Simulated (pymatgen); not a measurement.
# X-ray and neutron powder patterns of V₅Ge₃

V₅Ge₃, hexagonal, space group P6₃/mcm (No. 193), with a = 7.277 Å and c = 4.963 Å. The two patterns below are simulations from the same structure, for Cu Kα radiation (1.5418 Å) and neutrons of 1.909 Å (without magnetic scattering). The axis Q = 4π sin θ/λ doesn’t depend on the wavelength, so lines of the same planes stand at the same place.

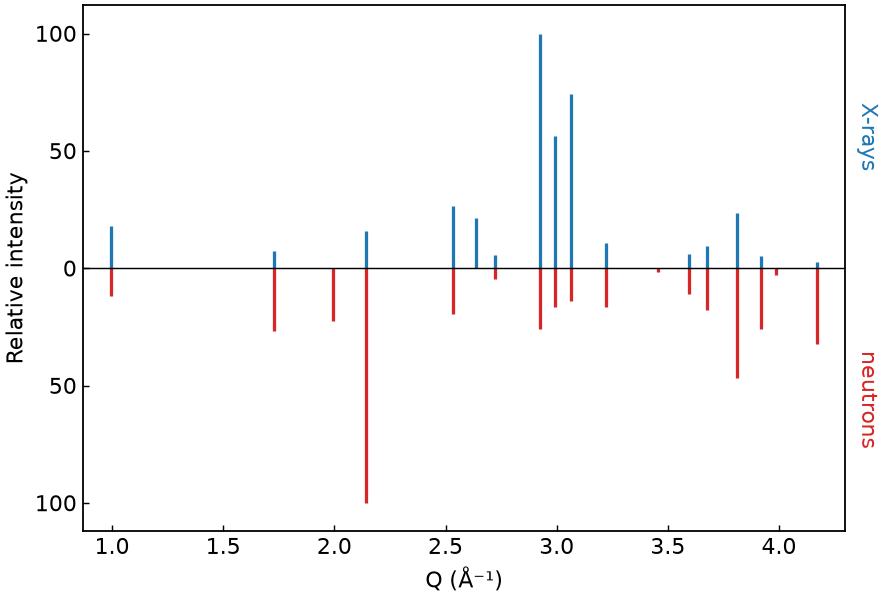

In the range that both cover, (211) (d = 2.147 Å) is the strongest line with X-rays and (111) (d = 2.934 Å) with neutrons. (111) goes from 16 % with X-rays to 100 % with neutrons. (211) goes from 100 % with X-rays to 26 % with neutrons. X-rays scatter from electrons, so Ge with 32 of them outweighs V with 23, and the atoms' scattering falls off towards high Q. Neutrons scatter from nuclei, without such a fall-off, and with scattering lengths that have nothing to do with the number of electrons: 8.2 fm for Ge and −0.4 fm for V. The negative sign of V means a phase opposite to that of the other nuclei. Both patterns are scaled to their strongest line in the range shown; lines under about 0.5 % are missing.

What the underlying runs cost (pymatgen, V5Ge3), all on 1 thread of Intel Xeon 6975P-C (Granite Rapids), shared host:

| run | wall time |
| --- | --- |
| X-ray powder pattern | 2.8 s |
| neutron powder pattern | 2.7 s |
